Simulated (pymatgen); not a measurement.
# LiCo₂O₄: X-ray and neutron lines compared

LiCo₂O₄, orthorhombic, space group Pbcn (No. 60); a = 5.587 Å, b = 4.801 Å and c = 9.859 Å (computed by DFT). The two patterns below are simulations from the same structure, for X-rays of 0.5 Å and neutrons of 1.1545 Å (without magnetic scattering). The axis Q = 4π sin θ/λ doesn’t depend on the wavelength, so lines of the same planes stand at the same place.

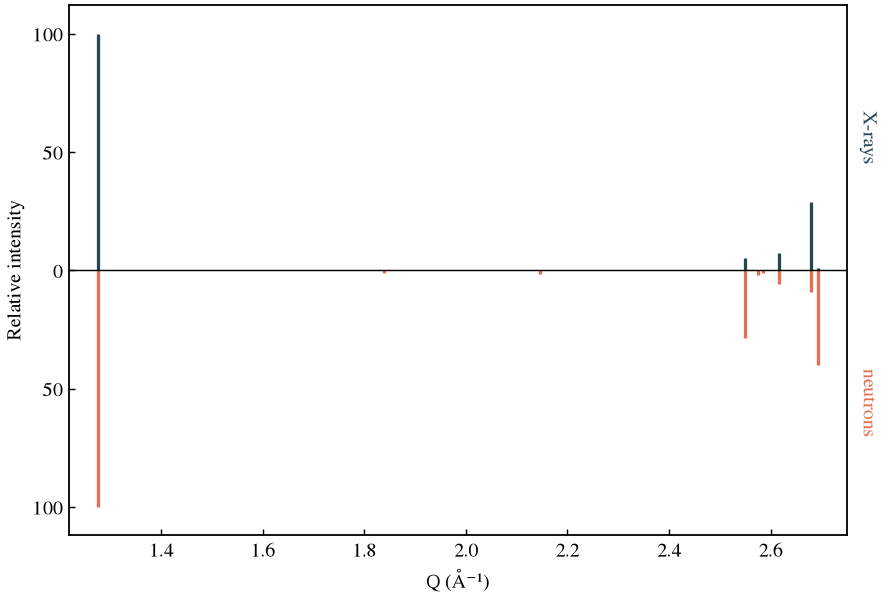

(002), at d = 4.930 Å, is the strongest line with both in the range shown. (021) goes from 1 % with X-rays to 40 % with neutrons. X-rays scatter from electrons, so Co with 27 of them outweighs Li with 3, and the atoms' scattering falls off towards high Q. Neutrons scatter from nuclei, without such a fall-off, and with scattering lengths that have nothing to do with the number of electrons: 2.5 fm for Co, 5.8 fm for O and −1.9 fm for Li. The negative sign of Li means a phase opposite to that of the other nuclei. The X-ray pattern was computed with B factors of 0.4 to 0.7 Å², the neutron pattern with the atoms at rest. Both patterns are scaled to their strongest line in the range shown; lines under about 0.5 % are missing. The structure is taken as given: this run doesn't tell whether it is the form that the compound takes at room conditions.

Run times and hardware (pymatgen, LiCo2O4), all on 1 thread of Arm Neoverse V2, shared host:

| run | wall time |
| --- | --- |
| X-ray powder pattern | 1.3 s |
| neutron powder pattern | 1.2 s |
